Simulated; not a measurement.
# Monolayer GeS, strain -3 %: surface electronic structure, part 3 of 3

Wanted: the bands by layer, the work function or ionisation potential, and valence spectra of monolayer GeS, strain -3 %.

DFT, PBEsol, plane-wave PAW, scalar-relativistic; PAW set soft_1.

So far, gap on the k-mesh (eV): step 2 (the crystal that the slab is cut from) 1.05.

## Step 4: Bands by layer (continued)

The intensity has structure finer than the step of the table below, so its rows give means over 2.5 eV, whole bins alone (the curve runs from -26.3 to 1.41 eV). Peaks (eV: height): Ge K-beta valence -13.09: 33.8, -3.69: 100.0; Ge K-beta valence, E along x -12.98: 38.0, -3.69: 103; Ge K-beta valence, E along y -13.29: 35.2, -3.79: 99.1; Ge K-beta valence, E along z -13.19: 28.5, -1.29: 114; Ge L3-N1 -8.19: 99.9, -1.09: 41.0.

Shapes are the site's partial DOS without matrix elements, which overweights lines from ligand s bands. The intensity by emission energy less the core level's binding energy, zero at the valence-band maximum; means over each step; 7 of 10 lines; values in % of the unpolarised maximum:

```
emission energy less the core level's binding energy (eV)  Ge K-beta valence  Ge K-beta valence, E along x  Ge K-beta valence, E along y  Ge K-beta valence, E along z  Ge L3-N1  S K-beta  S K-beta, E along x
                                                    -25.0              0.948                         0.966                         0.983                         0.895     0.278     0.384                0.387
                                                    -22.5               1.30                          1.32                          1.35                          1.23     0.400     0.258                0.259
                                                    -20.0               2.07                          2.09                          2.16                          1.96     0.659     0.257                0.258
                                                    -17.5               4.47                          4.47                          4.67                          4.26      1.51     0.390                0.389
                                                    -15.0               17.4                          17.4                          18.4                          16.3      10.1      1.21                 1.17
                                                    -12.5               27.1                          30.9                          27.5                          23.0      12.1      1.96                 1.98
                                                    -10.0               12.9                          13.9                          13.8                          10.9      20.0      5.55                 6.07
                                                     -7.5               22.9                          24.3                          26.2                          18.1      65.5      22.2                 24.0
                                                     -5.0               70.8                          76.4                          74.8                          61.3      20.2      49.5                 48.7
                                                     -2.5               92.5                          81.6                          93.5                           102      21.8      85.0                 85.9
                                                      0.0               47.2                          25.3                          46.6                          69.8      20.6      30.6                 23.6
```

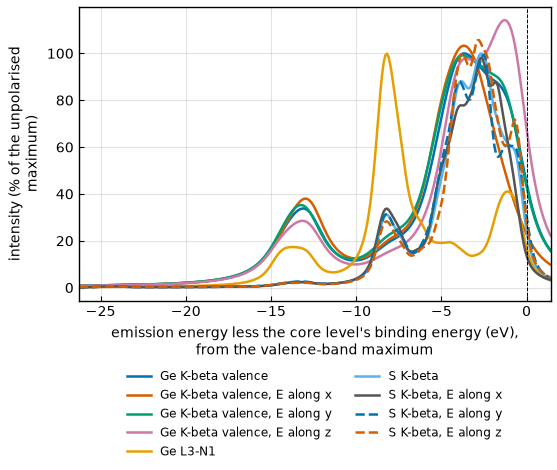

Intensity, plotted against emission energy less the core level's binding energy.

Recipe: projected DOS times atomic cross section and asymmetry factor (unpolarised light, 45° from the beam), occupied states only, Fermi edge at 20 K, a Lorentzian width of 0.1 eV growing by 0.03 eV per eV of binding energy, and a resolution of 0.35 eV. Each atom is damped by exp[−depth/(λ cos θ)], θ = 60° from the normal, λ from the universal curve. Curves are cut 10 eV under the photon energy, above any shell that the free atom's threshold puts out of reach, or at the lower edge of the window: 11.2 eV at 21.2 eV, 26.3 eV at 60 eV, 26.3 eV at 1253.6 eV, 26.3 eV at 1486.7 eV and 26.3 eV at 5414.7 eV. Matrix elements of the solid and inelastic losses aren't modelled, nor non-dipole terms, which matter above 3 keV.

How the area divides among the shells (%):

```
shell  21.2 eV  60 eV  1253.6 eV  1486.7 eV  5414.7 eV
Ge 4s      0.1    1.8        4.1        5.1       24.4
Ge 4p     20.3    0.8        2.4        2.8        6.5
Ge 3d      0.0   81.2       83.7       81.1       46.0
 S 3s      0.0    4.2        5.2        6.2       18.3
 S 3p     79.6   11.9        4.6        4.8        4.8
```

Cross sections used, in Mb an electron:

```
shell  21.2 eV  60 eV  1253.6 eV  1486.7 eV  5414.7 eV
Ge 4s   0.0022  0.075     0.0010     7.4e-4     5.4e-5
Ge 4p     0.73  0.023     5.3e-4     3.6e-4     1.2e-5
Ge 3d        -   0.46     0.0034     0.0019     1.5e-5
 S 3s        -   0.19     0.0014     9.8e-4     4.3e-5
 S 3p      1.1   0.18     4.3e-4     2.5e-4     3.5e-6
```

Regions along c: top from 10.1 to 14.1 Å, middle from 8.2 to 9.4 Å. The top region's edge passes close to a layer, so the weights are only a guide.

States with weight above 0.08 nearest the zero at X of the zone, within the window kept, -7.4 to 3.6 eV (levels that the program groups as degenerate share a row):

```
E (eV)  weight, total  weight, top  weight, middle
 -3.45           2.00         0.42            0.58
 -2.56           2.00         0.43            0.47
 -1.19           2.00         0.54            0.39
  1.53           2.00         0.55            0.23
  2.26           2.00         0.49            0.28
  3.50           2.00         0.59            0.28
```

States with weight above 0.08 nearest the zero at Γ of the zone, within the window kept, -7.4 to 3.6 eV (levels that the program groups as degenerate share a row):

```
E (eV)  weight, total  weight, top  weight, middle
 -5.05           1.00         0.27            0.29
 -4.60           1.00         0.32            0.10
 -4.24           1.00         0.18            0.25
 -3.25           1.00         0.17            0.22
 -2.27           1.00         0.26            0.08
 -1.77           1.00         0.22            0.10
 -0.22           1.00         0.33            0.21
  1.21           1.00         0.33            0.14
  2.82           1.00         0.18            0.25
```

States with weight above 0.08 nearest the zero at Y of the zone, within the window kept, -7.4 to 3.6 eV (levels that the program groups as degenerate share a row):

```
E (eV)  weight, total  weight, top  weight, middle
 -3.06           2.00         0.59            0.58
 -2.14           2.00         0.35            0.36
 -0.33           2.00         0.43            0.46
  2.36           2.00         0.56            0.21
  3.38           2.00         0.59            0.28
  3.42           2.00         0.49            0.27
```

States with weight above 0.08 nearest the zero at S of the zone, within the window kept, -7.4 to 3.6 eV (levels that the program groups as degenerate share a row):

```
E (eV)  weight, total  weight, top  weight, middle
 -5.17           2.00         0.42            0.43
 -4.27           2.00         0.48            0.31
 -1.75           2.00         0.66            0.40
  3.33           2.00         0.60            0.42
```

The largest force component on a free atom is 0.062 eV/Å. The relaxation held a dispersion term that this run leaves out, so the two needn't agree; the term doesn't enter the levels.

## Step 5: Summary of results

```json
{
  "ionisation potential": "4.53 eV",
  "electron affinity (Kohn–Sham)": "3.49 eV"
}
```

In words: The valence top of monolayer GeS, strain -3 % lies 4.53 eV below the vacuum and the lowest empty level 3.49 eV. The gap on the path is indirect, from a point between Γ and Y to a point between X and Γ. At 21.2 eV the valence spectrum has its highest listed peaks within 10.8 eV at 0.7 eV (S 3p), 1.3 eV (S 3p), 1.7 eV (S 3p), 2.8 eV (S 3p) and 4.0 eV (S 3p). At 1486.7 eV the valence spectrum has its highest listed peaks within 13 eV at 0.7 eV (mixed, S 3p leading), 1.3 eV (mixed, Ge 4s leading), 4.0 eV (S 3p), 8.3 eV (Ge 4s) and 12.8 eV (S 3s), and the deeper Ge 3d line at 24.4 eV is higher still (without the spin–orbit splitting that a measurement shows). The shell named is the one with most of the intensity, cross sections included, not always the one with most states there. In the main run, from 1486.7 eV towards hard X-rays the Ge 4s share grows by 19 points, as its cross section falls more slowly with photon energy than those of the shells it gains on. The strain counts from the parent's lattice, not from this functional's own. Where the k-mesh misses a band edge that the path finds, ionisation potential and affinity are moved to the path's edges (step: bands). Semilocal functionals put filled localised shells such as Ge 3d too near the top of the filled states. The affinity uses the Kohn–Sham gap, which is too small, so the true affinity is lower and the true ionisation potential usually higher.

Wall times of the underlying runs (GeS, cutoff 420 eV), all on 4 threads of Intel Xeon at 2.50GHz (Skylake/Cascade Lake), shared host:

| run | level | atoms | k-mesh | dense mesh | wall time |
| --- | --- | --- | --- | --- | --- |
| SCF and DOS | PBEsol | 8 | 4×8×6 | 4×12×10 | 38 s |
| relaxation of atoms | PBEsol+D3(BJ) | 4 | 6×6×1 | – | 19 s |
| SCF, states at listed k-points and DOS | PBEsol | 4 | 8×6×1 | – | 21 s |

[Logs are printed without paths, hosts, clocks, repeated set-up lines and the standing remarks that a program may print on its own settings, such as how far it seeks lower states.]

[Hosts, paths, dates, database ids (printed as entryN), source tags and the programs' standing remarks are cut or masked in the printed files.]

[Maps of the electrostatic potential energy from the program leave out the sawtooth potential of an applied field or a dipole correction, so their vacuum need not be flat; work functions include it.]
